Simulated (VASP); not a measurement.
# Bi₂Se₃: electron bands, by element

Paraguanajuatite (Bi₂Se₃) (space group R3̄m, No. 166), a = 4.143 Å and c = 28.636 Å. Computed with AM05 in VASP (4 × 4 × 4 k-points). The size of the dots shows how much of each state lies on each element, as shares of the weight projected on atoms.

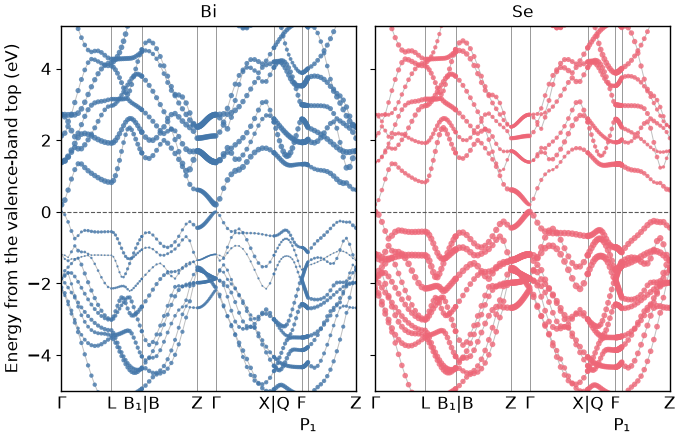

At the valence-band top, at Γ, 82 % of the weight lies on Se and 18 % on Bi. At the conduction-band bottom, at Γ, 72 % of the weight lies on Bi and 28 % on Se. Both band edges lie at Γ on this path. The gap is 0.20 eV and direct on this path, to within 0.01 eV. The run leaves out spin–orbit coupling, which for Bi splits and shifts bands noticeably.

Measured cost: 2.2 min on 8 MPI ranks of Intel Xeon 6975P-C (Granite Rapids), shared host (VASP, SCF and bands, AM05, Bi2Se3, 5 atoms, k-mesh 4×4×4, cutoff 400 eV).
